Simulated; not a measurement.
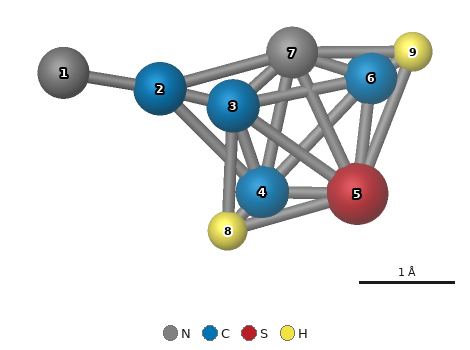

Fig. 1: The structure (ball-and-stick view, seen on its broad side; atoms are numbered from 1 in the order of the input).

Single-point calculation, with input and output: C₄H₂N₂S

The run: single-point calculation of C₄H₂N₂S. Method and program: RKS SVWN5/def2-TZVPP.

Some settings of this run were made unusual or wrong on purpose. The geometry was changed on purpose from one at this level: PBE0-D4/def2-TZVP.

**The input**
```yaml
crystal:
  periodic: [false, false, false]
  atoms:
    - {symbol: N, position_ang: [1.633216, -1.396734, 0.484542]}
    - {symbol: C, position_ang: [0.883208, -0.707811, 0.302166]}
    - {symbol: C, position_ang: [0.316387, -0.189250, 0.108082]}
    - {symbol: C, position_ang: [-0.142644, -0.216102, -0.746913]}
    - {symbol: S, position_ang: [-0.824616, 0.512854, -0.794574]}
    - {symbol: C, position_ang: [-0.718868, 0.850166, 0.382427]}
    - {symbol: N, position_ang: [-0.050783, 0.344839, 0.644159]}
    - {symbol: H, position_ang: [0.055325, -0.551060, -1.134305]}
    - {symbol: H, position_ang: [-0.972908, 1.227114, 0.634152]}
basis:
  gaussian: {orbitals: def2-TZVPP, fitting: {mean_field: def2-universal-jkfit}}
hamiltonian: {xc: {name: SVWN5}}
```

Run on 4 threads of Arm Neoverse V2, 23 GiB of memory available, shared host.

Run as:
```bash
dft run in.yaml --threads 4 --pin off --events-out ev --progress --plain --max-ram 10444MiB
```

**What the program printed**
```
Functional definition: SVWN5
  name "SVWN5"
  cite "Dirac, Proc. Camb. Phil. Soc. 26, 376 (1930) doi:10.1017/S0305004100016108"
  cite "Slater, Phys. Rev. 81, 385 (1951) doi:10.1103/PhysRev.81.385"
  cite "Vosko, Wilk & Nusair, Can. J. Phys. 58, 1200 (1980) doi:10.1139/p80-159"
  exchange = slater_x
  correlation = vwn5_c
618 factors; integrals over basis functions are off by at most 1.2e0 eV
mean field evaluation 1: about -17631.3418 eV, gradient 2.7e2 eV
mean field evaluation 2: about -16712.7380 eV, gradient 6.1e2 eV
mean field evaluation 4: about -17716.0317 eV, gradient 1.1e2 eV
mean field evaluation 8: about -17740.9159 eV, gradient 1.4e0 eV
mean field evaluation 16: about -17740.9206 eV, gradient 5.0e-4 eV
mean field -17740.92061718 eV, -651.9668074535 hartree, gradient 4.9e-5 eV, S^2 0.000000; 0 other end points of the search recorded, 0 dependent functions left out
reference -17740.92064613 eV, -651.9668085172 hartree; 28, 28 occupied and 228, 228 virtual orbitals, 618 factors
Total energy: -17740.92064613 eV, -651.9668085172 hartree
```

**What the run reported**

```json
{"quantity": "outcome", "value": "converged"}
{"quantity": "total energy", "value": "−17740.9206 eV"}
{"quantity": "SCF solution under orbital rotations", "value": "stable"}
{"quantity": "wall time", "value": "1.3 s (CPU time 4.6 s)"}
{"quantity": "peak memory", "value": "0.48 GiB"}
```

**What went wrong**

This input holds a deliberate fault: squeeze. The program still converged; that alone doesn't make its numbers results for the intended system.
